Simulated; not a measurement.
# Ni on the Mg site in MgF₂: how the atoms around it move

Ni on the Mg site in MgF₂, a crystal with space group P4₂/mnm: charge state −1, in a supercell of 72 atoms whose total spin moment was set to 1 μB. The atoms were relaxed with PBEsol.

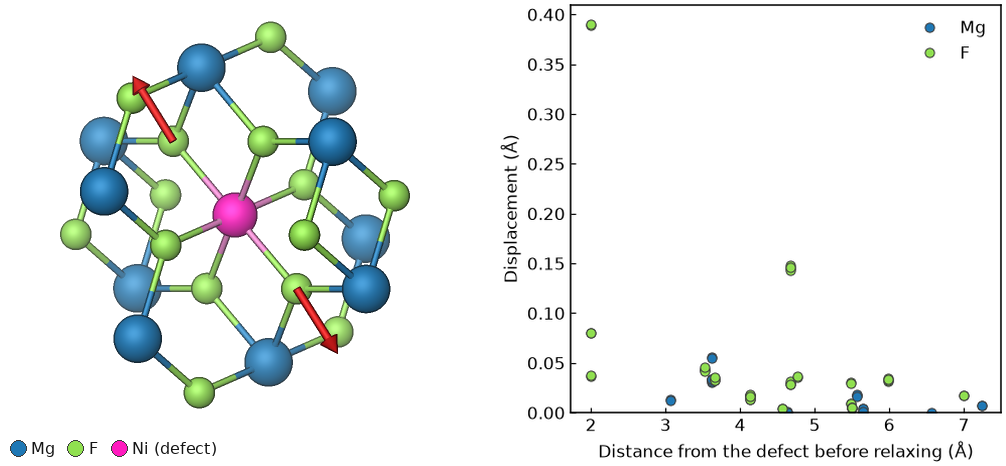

Left: the surroundings of the defect before relaxing, with arrows 4 times as long as the displacements. Right: how far each other atom moves.

The nearest neighbours of the Ni atom are six F. Their distance from it grows from 2.00 to 2.16 Å on average. They don't all do so alike: afterwards they lie between 2.03 and 2.39 Å away. The largest displacement of another atom is 0.39 Å; beyond 4.6 Å, half the shortest distance between a defect and its periodic image, no atom moves by more than 0.15 Å.

Cost of the run (relaxation of atoms, PBEsol, spin-polarised, Mg23NiF48, 72 atoms, charge -1, k-mesh 1×1×1, cutoff 420 eV): 5.1 min of wall time on 4 threads of Arm Neoverse V2, shared host.
